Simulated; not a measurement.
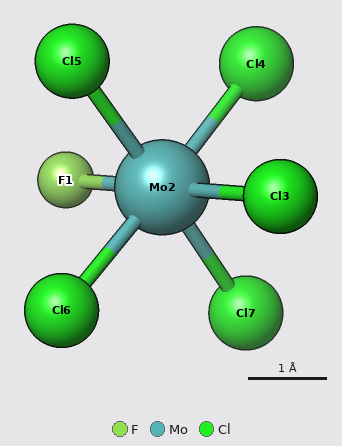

The structure as given in the input (ball-and-stick view, seen at a tilt; atoms are numbered from 1 in the order of the input). Sticks mark near contacts.

**Molecular dynamics of MoCl5F**

The run: molecular dynamics of MoCl5F, SMILES [F][Mo]([Cl])([Cl])([Cl])([Cl])[Cl]. Method and program: RKS revPBE-d4/def2-SVP.

The geometry comes from this level: PBE0-D4/def2-TZVP. Figures and captions count atoms from 1; the log counts them from 0 in places.

Input:
```yaml
crystal:
  periodic: [false, false, false]
  atoms:
    - {symbol: F, position_ang: [-1.859069, 0.043858, -0.200364]}
    - {symbol: Mo, position_ang: [-0.024302, 0.000567, -0.002612]}
    - {symbol: Cl, position_ang: [2.222255, -0.052416, 0.239520]}
    - {symbol: Cl, position_ang: [-0.085054, -2.219231, -0.492151]}
    - {symbol: Cl, position_ang: [0.164553, 0.482069, -2.216963]}
    - {symbol: Cl, position_ang: [-0.084396, 2.223224, 0.473879]}
    - {symbol: Cl, position_ang: [-0.333987, -0.478091, 2.198711]}
basis:
  gaussian: {orbitals: def2-SVP}
hamiltonian: {xc: {name: revPBE}, dispersion: d4}
md: {timestep: 0.5 fs, n_steps: 50, ensemble: nvt_langevin, temperature: 300, initial_velocities: maxwell_boltzmann, friction: 0.01, seed: 323}
```

Command:
```bash
dft run in.yaml --threads 4 --pin off --events-out ev --progress --plain --max-ram 11315MiB
```

What the program printed:
```
Functional definition: revPBE
  name "revPBE"
  cite "Zhang & Yang, Phys. Rev. Lett. 80, 890 (1998) doi:10.1103/PhysRevLett.80.890"
  cite "Perdew, Burke & Ernzerhof, Phys. Rev. Lett. 77, 3865 (1996) doi:10.1103/PhysRevLett.77.3865"
  parameter kappa = 1.245
  parameter beta = 0.06672455060314922
  exchange = pbe_x(kappa = kappa, mu = beta*pi^2/3)
  correlation = pbe_c(beta = beta)
1426 factors; their error is unknown
mean field evaluation 1: about -67155.3616 eV, gradient 4.4e1 eV
mean field evaluation 2: about -66901.2126 eV, gradient 3.1e2 eV
mean field evaluation 4: about -67153.7048 eV, gradient 4.8e1 eV
mean field evaluation 8: about -67159.0450 eV, gradient 1.0e-1 eV
mean field -67159.04507340 eV, -2468.0493844116 hartree, gradient 2.3e-5 eV, S^2 0.000000; 0 other end points of the search recorded, 0 dependent functions left out
the calculation of the forces begins
reference -67159.04516497 eV, -2468.0493877769 hartree; 54, 54 occupied and 81, 81 virtual orbitals, 1426 factors
md step     0: t =     0.00 fs  T =   257.1 K  F+E_penalty+E_count = -67160.07891328 eV  E_kin = 0.232668 eV  (45 SCF iters)
these checks for a lower state are left out or cut short: starts, cluster_reference, orbital_swaps, neighbouring_geometries, increment
1426 factors; their error is unknown
mean field evaluation 16: about -67159.0408 eV, gradient 2.3e-5 eV
mean field -67159.04083190 eV, -2468.0492285393 hartree, gradient 1.4e-5 eV, S^2 0.000000; 0 other end points of the search recorded, 0 dependent functions left out
the calculation of the forces begins
reference -67159.04092346 eV, -2468.0492319042 hartree; 54, 54 occupied and 81, 81 virtual orbitals, 1426 factors
md step     1: t =     0.50 fs  T =   268.9 K  F+E_penalty+E_count = -67160.07534075 eV  E_kin = 0.243273 eV  (33 SCF iters)
[... from here on the SCF iterations and repeated set-up lines of each step are left out, up to the last step ...]
md step     2: t =     1.00 fs  T =   259.5 K  F+E_penalty+E_count = -67160.07173838 eV  E_kin = 0.234805 eV  (33 SCF iters)
md step     3: t =     1.50 fs  T =   269.8 K  F+E_penalty+E_count = -67160.06820191 eV  E_kin = 0.244129 eV  (33 SCF iters)
md step     4: t =     2.00 fs  T =   261.8 K  F+E_penalty+E_count = -67160.06463975 eV  E_kin = 0.236910 eV  (33 SCF iters)
md step     5: t =     2.50 fs  T =   263.3 K  F+E_penalty+E_count = -67160.06150402 eV  E_kin = 0.238246 eV  (33 SCF iters)
md step     6: t =     3.00 fs  T =   244.7 K  F+E_penalty+E_count = -67160.05890177 eV  E_kin = 0.221397 eV  (33 SCF iters)
md step     7: t =     3.50 fs  T =   228.0 K  F+E_penalty+E_count = -67160.05669450 eV  E_kin = 0.206287 eV  (33 SCF iters)
md step     8: t =     4.00 fs  T =   223.7 K  F+E_penalty+E_count = -67160.05477705 eV  E_kin = 0.202439 eV  (33 SCF iters)
md step     9: t =     4.50 fs  T =   226.6 K  F+E_penalty+E_count = -67160.05285534 eV  E_kin = 0.205069 eV  (33 SCF iters)
md step    10: t =     5.00 fs  T =   211.3 K  F+E_penalty+E_count = -67160.05089751 eV  E_kin = 0.191219 eV  (33 SCF iters)
md step    11: t =     5.50 fs  T =   212.5 K  F+E_penalty+E_count = -67160.04886952 eV  E_kin = 0.192233 eV  (33 SCF iters)
md step    12: t =     6.00 fs  T =   226.4 K  F+E_penalty+E_count = -67160.04689480 eV  E_kin = 0.204868 eV  (33 SCF iters)
md step    13: t =     6.50 fs  T =   250.2 K  F+E_penalty+E_count = -67160.04505846 eV  E_kin = 0.226345 eV  (33 SCF iters)
md step    14: t =     7.00 fs  T =   224.4 K  F+E_penalty+E_count = -67160.04346753 eV  E_kin = 0.203046 eV  (33 SCF iters)
md step    15: t =     7.50 fs  T =   239.5 K  F+E_penalty+E_count = -67160.04224561 eV  E_kin = 0.216731 eV  (33 SCF iters)
md step    16: t =     8.00 fs  T =   249.2 K  F+E_penalty+E_count = -67160.04115338 eV  E_kin = 0.225502 eV  (33 SCF iters)
md step    17: t =     8.50 fs  T =   259.4 K  F+E_penalty+E_count = -67160.04033045 eV  E_kin = 0.234732 eV  (33 SCF iters)
md step    18: t =     9.00 fs  T =   240.6 K  F+E_penalty+E_count = -67160.04026251 eV  E_kin = 0.217733 eV  (33 SCF iters)
md step    19: t =     9.50 fs  T =   230.3 K  F+E_penalty+E_count = -67160.04072120 eV  E_kin = 0.208394 eV  (33 SCF iters)
md step    20: t =    10.00 fs  T =   241.0 K  F+E_penalty+E_count = -67160.04139273 eV  E_kin = 0.218020 eV  (33 SCF iters)
md step    21: t =    10.50 fs  T =   246.3 K  F+E_penalty+E_count = -67160.04252072 eV  E_kin = 0.222823 eV  (33 SCF iters)
md step    22: t =    11.00 fs  T =   250.8 K  F+E_penalty+E_count = -67160.04389961 eV  E_kin = 0.226915 eV  (33 SCF iters)
md step    23: t =    11.50 fs  T =   251.3 K  F+E_penalty+E_count = -67160.04533541 eV  E_kin = 0.227408 eV  (33 SCF iters)
md step    24: t =    12.00 fs  T =   268.3 K  F+E_penalty+E_count = -67160.04675274 eV  E_kin = 0.242777 eV  (33 SCF iters)
md step    25: t =    12.50 fs  T =   239.3 K  F+E_penalty+E_count = -67160.04826871 eV  E_kin = 0.216539 eV  (33 SCF iters)
md step    26: t =    13.00 fs  T =   245.8 K  F+E_penalty+E_count = -67160.05003439 eV  E_kin = 0.222364 eV  (20 SCF iters)
md step    27: t =    13.50 fs  T =   228.0 K  F+E_penalty+E_count = -67160.05169838 eV  E_kin = 0.206300 eV  (33 SCF iters)
md step    28: t =    14.00 fs  T =   228.5 K  F+E_penalty+E_count = -67160.05342264 eV  E_kin = 0.206787 eV  (33 SCF iters)
md step    29: t =    14.50 fs  T =   211.1 K  F+E_penalty+E_count = -67160.05514955 eV  E_kin = 0.191045 eV  (33 SCF iters)
md step    30: t =    15.00 fs  T =   198.0 K  F+E_penalty+E_count = -67160.05656099 eV  E_kin = 0.179164 eV  (33 SCF iters)
md step    31: t =    15.50 fs  T =   189.9 K  F+E_penalty+E_count = -67160.05784864 eV  E_kin = 0.171855 eV  (33 SCF iters)
md step    32: t =    16.00 fs  T =   181.7 K  F+E_penalty+E_count = -67160.05905190 eV  E_kin = 0.164450 eV  (33 SCF iters)
md step    33: t =    16.50 fs  T =   180.9 K  F+E_penalty+E_count = -67160.06014286 eV  E_kin = 0.163694 eV  (33 SCF iters)
md step    34: t =    17.00 fs  T =   177.8 K  F+E_penalty+E_count = -67160.06135692 eV  E_kin = 0.160881 eV  (33 SCF iters)
md step    35: t =    17.50 fs  T =   196.6 K  F+E_penalty+E_count = -67160.06280540 eV  E_kin = 0.177902 eV  (33 SCF iters)
md step    36: t =    18.00 fs  T =   198.1 K  F+E_penalty+E_count = -67160.06419901 eV  E_kin = 0.179225 eV  (33 SCF iters)
md step    37: t =    18.50 fs  T =   213.2 K  F+E_penalty+E_count = -67160.06551159 eV  E_kin = 0.192883 eV  (33 SCF iters)
md step    38: t =    19.00 fs  T =   215.1 K  F+E_penalty+E_count = -67160.06689109 eV  E_kin = 0.194650 eV  (34 SCF iters)
md step    39: t =    19.50 fs  T =   217.4 K  F+E_penalty+E_count = -67160.06838760 eV  E_kin = 0.196738 eV  (20 SCF iters)
md step    40: t =    20.00 fs  T =   216.7 K  F+E_penalty+E_count = -67160.06987112 eV  E_kin = 0.196046 eV  (33 SCF iters)
md step    41: t =    20.50 fs  T =   213.9 K  F+E_penalty+E_count = -67160.07109762 eV  E_kin = 0.193507 eV  (34 SCF iters)
md step    42: t =    21.00 fs  T =   210.7 K  F+E_penalty+E_count = -67160.07223771 eV  E_kin = 0.190643 eV  (33 SCF iters)
md step    43: t =    21.50 fs  T =   224.5 K  F+E_penalty+E_count = -67160.07359993 eV  E_kin = 0.203101 eV  (34 SCF iters)
md step    44: t =    22.00 fs  T =   235.9 K  F+E_penalty+E_count = -67160.07506444 eV  E_kin = 0.213436 eV  (33 SCF iters)
md step    45: t =    22.50 fs  T =   221.8 K  F+E_penalty+E_count = -67160.07630546 eV  E_kin = 0.200733 eV  (33 SCF iters)
md step    46: t =    23.00 fs  T =   224.2 K  F+E_penalty+E_count = -67160.07726222 eV  E_kin = 0.202864 eV  (33 SCF iters)
md step    47: t =    23.50 fs  T =   219.0 K  F+E_penalty+E_count = -67160.07787686 eV  E_kin = 0.198136 eV  (34 SCF iters)
md step    48: t =    24.00 fs  T =   219.8 K  F+E_penalty+E_count = -67160.07806288 eV  E_kin = 0.198876 eV  (34 SCF iters)
md step    49: t =    24.50 fs  T =   213.9 K  F+E_penalty+E_count = -67160.07803119 eV  E_kin = 0.193531 eV  (34 SCF iters)
these checks for a lower state are left out or cut short: starts, cluster_reference, orbital_swaps, neighbouring_geometries, increment
1426 factors; their error is unknown
mean field -67159.06902021 eV, -2468.0502644407 hartree, gradient 2.1e-5 eV, S^2 0.000000; 0 other end points of the search recorded, 0 dependent functions left out
the calculation of the forces begins
reference -67159.06911226 eV, -2468.0502678233 hartree; 54, 54 occupied and 81, 81 virtual orbitals, 1426 factors
1426 factors; their error is unknown
mean field evaluation 384: about -67151.8672 eV, gradient 5.4e1 eV
mean field -67159.06902021 eV, -2468.0502644407 hartree, gradient 2.0e-5 eV, S^2 0.000000; 2 other end points of the search recorded, 0 dependent functions left out
the calculation of the forces begins
reference -67159.06911226 eV, -2468.0502678233 hartree; 54, 54 occupied and 81, 81 virtual orbitals, 1426 factors
md step    50: t =    25.00 fs  T =   196.7 K  F+E_penalty+E_count = -67160.07790952 eV  E_kin = 0.177949 eV  (41 SCF iters)
```

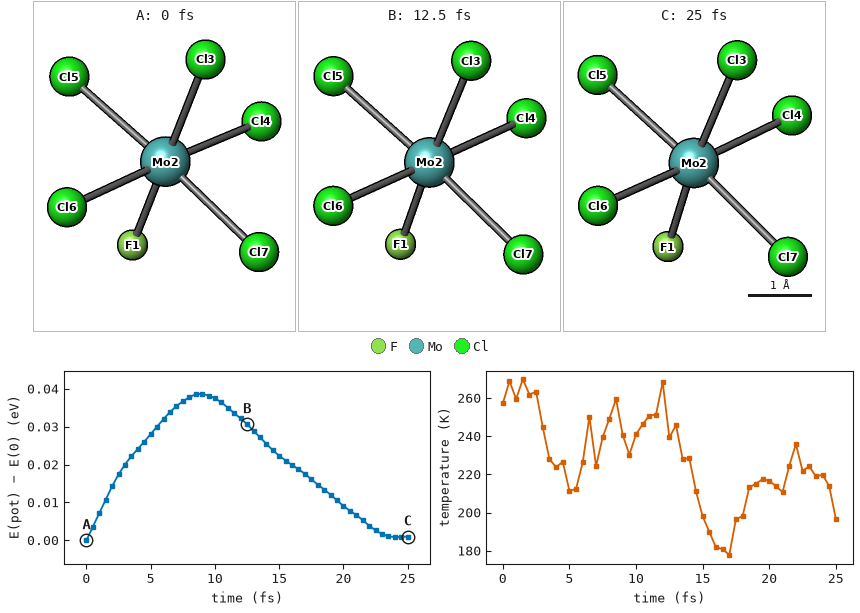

Frames of the molecular dynamics (ball-and-stick, seen at a tilt) above the curves, on which the letters mark them. The trajectory kept here has 51 frames over 25 fs. The temperature starts at 257 K, ranges from 178 to 270 K and averages 212 K over the second half. The potential energy ends 0.001 eV above its first value. After an unweighted best fit of the last frame on the first, the root-mean-square displacement is 0.09 Å.

```
Total energy: -67160.07800156 eV, -2468.0873438215 hartree
Atom 0 at    -1.926213    -0.059141    -0.229785 Å, force     0.228130     0.198649     0.028439 eV/Å
Atom 1 at    -0.061843     0.032051    -0.008116 Å, force    -0.617826    -0.839530     0.332445 eV/Å
Atom 2 at     2.171271    -0.098743     0.260443 Å, force     0.858856    -0.020937     0.184717 eV/Å
Atom 3 at    -0.028035    -2.240596    -0.544975 Å, force    -0.130267     0.008453     0.202634 eV/Å
Atom 4 at     0.213629     0.511113    -2.238712 Å, force    -0.143299     0.210777    -0.235817 eV/Å
Atom 5 at    -0.039589     2.248490     0.494515 Å, force    -0.180112     0.588807    -0.065000 eV/Å
Atom 6 at    -0.382685    -0.368197     2.295463 Å, force    -0.015482    -0.146221    -0.447419 eV/Å
Dipole moment:     0.184876     0.107092    -0.025382 e Å
```

Trajectory as extended XYZ (Å, eV, eV/Å), 14 of the 51 frames kept, from step=0 to step=50:
```
7
Properties=species:S:1:pos:R:3:forces:R:3 step=0 time_fs=0.0 energy=-67160.07891 temperature=257.1
F    -1.8591    0.0439   -0.2004   -0.9111   0.0214  -0.0982
Mo   -0.0243    0.0006   -0.0026    0.1137  -0.0026   0.0122
Cl    2.2223   -0.0524    0.2395    0.7953  -0.0187   0.0857
Cl   -0.0851   -2.2192   -0.4922    0.0004  -0.7796  -0.1695
Cl    0.1646    0.4821   -2.2170    0.0881   0.1684  -0.7748
Cl   -0.0844    2.2232    0.4739    0.0007   0.7795   0.1696
Cl   -0.3340   -0.4781    2.1987   -0.0870  -0.1685   0.7750
7
Properties=species:S:1:pos:R:3:forces:R:3 step=4 time_fs=2.0 energy=-67160.06464 temperature=261.8
F    -1.8559    0.0366   -0.2022   -1.0584   0.0244  -0.1141
Mo   -0.0262    0.0037   -0.0035    0.1571  -0.1986   0.0586
Cl    2.2123   -0.0583    0.2410    0.9476  -0.0206   0.1060
Cl   -0.0777   -2.2197   -0.4959   -0.0168  -0.7520  -0.1427
Cl    0.1691    0.4838   -2.2165    0.0779   0.1818  -0.8006
Cl   -0.0807    2.2158    0.4724   -0.0165   0.9447   0.1898
Cl   -0.3354   -0.4682    2.2054   -0.0908  -0.1796   0.7031
7
Properties=species:S:1:pos:R:3:forces:R:3 step=8 time_fs=4.0 energy=-67160.05478 temperature=223.7
F    -1.8544    0.0279   -0.2049   -1.1353   0.0312  -0.1227
Mo   -0.0278    0.0071   -0.0035    0.1602  -0.3817   0.0901
Cl    2.2044   -0.0631    0.2427    1.0636  -0.0260   0.1268
Cl   -0.0711   -2.2212   -0.4998   -0.0283  -0.6964  -0.1099
Cl    0.1747    0.4862   -2.2162    0.0645   0.1908  -0.8044
Cl   -0.0769    2.2112    0.4714   -0.0356   1.0674   0.2025
Cl   -0.3384   -0.4581    2.2130   -0.0891  -0.1853   0.6176
7
Properties=species:S:1:pos:R:3:forces:R:3 step=12 time_fs=6.0 energy=-67160.04690 temperature=226.4
F    -1.8540    0.0191   -0.2090   -1.1837   0.0389  -0.1226
Mo   -0.0298    0.0104   -0.0032    0.1628  -0.5223   0.1271
Cl    2.1977   -0.0674    0.2448    1.1509  -0.0303   0.1446
Cl   -0.0645   -2.2218   -0.5037   -0.0391  -0.6507  -0.0816
Cl    0.1800    0.4898   -2.2152    0.0533   0.1984  -0.8057
Cl   -0.0732    2.2090    0.4707   -0.0549   1.1496   0.2120
Cl   -0.3413   -0.4494    2.2209   -0.0892  -0.1837   0.5262
7
Properties=species:S:1:pos:R:3:forces:R:3 step=15 time_fs=7.5 energy=-67160.04225 temperature=239.5
F    -1.8542    0.0115   -0.2119   -1.2248   0.0466  -0.1234
Mo   -0.0321    0.0125   -0.0031    0.1931  -0.6041   0.1522
Cl    2.1930   -0.0705    0.2464    1.1964  -0.0339   0.1554
Cl   -0.0596   -2.2223   -0.5072   -0.0468  -0.6186  -0.0592
Cl    0.1840    0.4921   -2.2154    0.0422   0.2038  -0.7917
Cl   -0.0702    2.2082    0.4705   -0.0705   1.1898   0.2113
Cl   -0.3432   -0.4422    2.2271   -0.0896  -0.1836   0.4555
7
Properties=species:S:1:pos:R:3:forces:R:3 step=19 time_fs=9.5 energy=-67160.04072 temperature=230.3
F    -1.8565    0.0000   -0.2156   -1.2137   0.0604  -0.1157
Mo   -0.0353    0.0150   -0.0032    0.1835  -0.6822   0.1924
Cl    2.1872   -0.0737    0.2486    1.2402  -0.0407   0.1669
Cl   -0.0532   -2.2234   -0.5120   -0.0543  -0.5671  -0.0265
Cl    0.1881    0.4946   -2.2160    0.0264   0.2116  -0.7656
Cl   -0.0654    2.2094    0.4705   -0.0934   1.1993   0.1988
Cl   -0.3457   -0.4318    2.2361   -0.0887  -0.1814   0.3497
7
Properties=species:S:1:pos:R:3:forces:R:3 step=23 time_fs=11.5 energy=-67160.04534 temperature=251.3
F    -1.8605   -0.0112   -0.2195   -1.1448   0.0758  -0.1012
Mo   -0.0385    0.0170   -0.0034    0.1435  -0.7321   0.2261
Cl    2.1828   -0.0775    0.2506    1.2489  -0.0459   0.1726
Cl   -0.0480   -2.2255   -0.5160   -0.0605  -0.5038   0.0077
Cl    0.1908    0.4965   -2.2186    0.0097   0.2144  -0.7044
Cl   -0.0603    2.2117    0.4723   -0.1130   1.1678   0.1739
Cl   -0.3494   -0.4216    2.2461   -0.0836  -0.1763   0.2251
7
Properties=species:S:1:pos:R:3:forces:R:3 step=27 time_fs=13.5 energy=-67160.05170 temperature=228.0
F    -1.8658   -0.0216   -0.2240   -1.0533   0.0885  -0.0836
Mo   -0.0425    0.0187   -0.0040    0.1100  -0.7713   0.2611
Cl    2.1788   -0.0813    0.2527    1.2315  -0.0472   0.1749
Cl   -0.0428   -2.2286   -0.5195   -0.0700  -0.4301   0.0409
Cl    0.1938    0.4983   -2.2222   -0.0087   0.2123  -0.6300
Cl   -0.0561    2.2149    0.4739   -0.1301   1.1153   0.1461
Cl   -0.3527   -0.4121    2.2566   -0.0793  -0.1675   0.0907
7
Properties=species:S:1:pos:R:3:forces:R:3 step=31 time_fs=15.5 energy=-67160.05785 temperature=189.9
F    -1.8724   -0.0317   -0.2272   -0.9282   0.1055  -0.0662
Mo   -0.0465    0.0209   -0.0052    0.0545  -0.7968   0.3010
Cl    2.1756   -0.0850    0.2532    1.2003  -0.0443   0.1784
Cl   -0.0382   -2.2307   -0.5226   -0.0801  -0.3668   0.0700
Cl    0.1964    0.4983   -2.2257   -0.0292   0.2170  -0.5680
Cl   -0.0524    2.2195    0.4757   -0.1447   1.0422   0.1136
Cl   -0.3560   -0.4042    2.2655   -0.0726  -0.1568  -0.0288
7
Properties=species:S:1:pos:R:3:forces:R:3 step=35 time_fs=17.5 energy=-67160.06280 temperature=196.6
F    -1.8808   -0.0393   -0.2292   -0.7500   0.1235  -0.0465
Mo   -0.0499    0.0234   -0.0057   -0.0656  -0.8151   0.3264
Cl    2.1721   -0.0879    0.2540    1.1797  -0.0418   0.1865
Cl   -0.0346   -2.2321   -0.5260   -0.0917  -0.3076   0.0971
Cl    0.1995    0.4983   -2.2284   -0.0515   0.2227  -0.5112
Cl   -0.0487    2.2246    0.4781   -0.1573   0.9652   0.0824
Cl   -0.3606   -0.3976    2.2735   -0.0635  -0.1470  -0.1348
7
Properties=species:S:1:pos:R:3:forces:R:3 step=38 time_fs=19.0 energy=-67160.06689 temperature=215.1
F    -1.8885   -0.0436   -0.2294   -0.5729   0.1363  -0.0318
Mo   -0.0521    0.0250   -0.0062   -0.1890  -0.8206   0.3393
Cl    2.1702   -0.0899    0.2550    1.1539  -0.0410   0.1930
Cl   -0.0321   -2.2334   -0.5297   -0.1018  -0.2536   0.1187
Cl    0.2027    0.4998   -2.2300   -0.0709   0.2242  -0.4675
Cl   -0.0457    2.2289    0.4804   -0.1651   0.8996   0.0559
Cl   -0.3648   -0.3914    2.2790   -0.0542  -0.1449  -0.2077
7
Properties=species:S:1:pos:R:3:forces:R:3 step=42 time_fs=21.0 energy=-67160.07224 temperature=210.7
F    -1.8993   -0.0493   -0.2288   -0.3383   0.1553  -0.0158
Mo   -0.0552    0.0274   -0.0067   -0.3262  -0.8204   0.3438
Cl    2.1689   -0.0927    0.2571    1.0891  -0.0378   0.1959
Cl   -0.0299   -2.2351   -0.5348   -0.1127  -0.1758   0.1467
Cl    0.2071    0.5029   -2.2328   -0.0971   0.2225  -0.3948
Cl   -0.0426    2.2354    0.4842   -0.1729   0.8013   0.0163
Cl   -0.3704   -0.3828    2.2853   -0.0419  -0.1451  -0.2920
7
Properties=species:S:1:pos:R:3:forces:R:3 step=46 time_fs=23.0 energy=-67160.07726 temperature=224.2
F    -1.9126   -0.0541   -0.2292   -0.0511   0.1770   0.0079
Mo   -0.0585    0.0297   -0.0070   -0.4822  -0.8196   0.3346
Cl    2.1696   -0.0954    0.2589    0.9816  -0.0310   0.1931
Cl   -0.0289   -2.2371   -0.5401   -0.1216  -0.0908   0.1759
Cl    0.2105    0.5066   -2.2357   -0.1213   0.2180  -0.3121
Cl   -0.0406    2.2422    0.4891   -0.1776   0.6919  -0.0250
Cl   -0.3769   -0.3750    2.2911   -0.0278  -0.1455  -0.3743
7
Properties=species:S:1:pos:R:3:forces:R:3 step=50 time_fs=25.0 energy=-67160.07791 temperature=196.7
F    -1.9262   -0.0591   -0.2298    0.2281   0.1986   0.0284
Mo   -0.0618    0.0321   -0.0081   -0.6178  -0.8395   0.3324
Cl    2.1713   -0.0987    0.2604    0.8589  -0.0209   0.1847
Cl   -0.0280   -2.2406   -0.5450   -0.1303   0.0085   0.2026
Cl    0.2136    0.5111   -2.2387   -0.1433   0.2108  -0.2358
Cl   -0.0396    2.2485    0.4945   -0.1801   0.5888  -0.0650
Cl   -0.3827   -0.3682    2.2955   -0.0155  -0.1462  -0.4474
```

Key numbers:

| quantity | value |
| --- | --- |
| outcome | finished |
| mean temperature over the second half | 212 K |
| trajectory | 50 steps, 25 fs |
| ensemble | nvt_langevin |
| temperature in the input | 300 K |
| time step | 0.5 fs |
| potential energy (last step) | −67160.0780 eV |
| mean-field energy (last step) | −67159.0691 eV |
| dispersion energy (last step) | −1.0089 eV |
| SCF solution under orbital rotations (last step) | stable |
| largest force (length of the vector) (last step) | 1.094 eV/Å |
| dipole moment (last step) | 1.03 D |
| hardware | 4 threads of Arm Neoverse V1, 23 GiB of memory available, shared host |
| wall time | 1.9 min (CPU time 7.4 min) |
| peak memory | 0.62 GiB |

So short a trajectory is not equilibrated. The logged temperature at the start can lie below the typed one, since it is counted over all degrees of freedom.
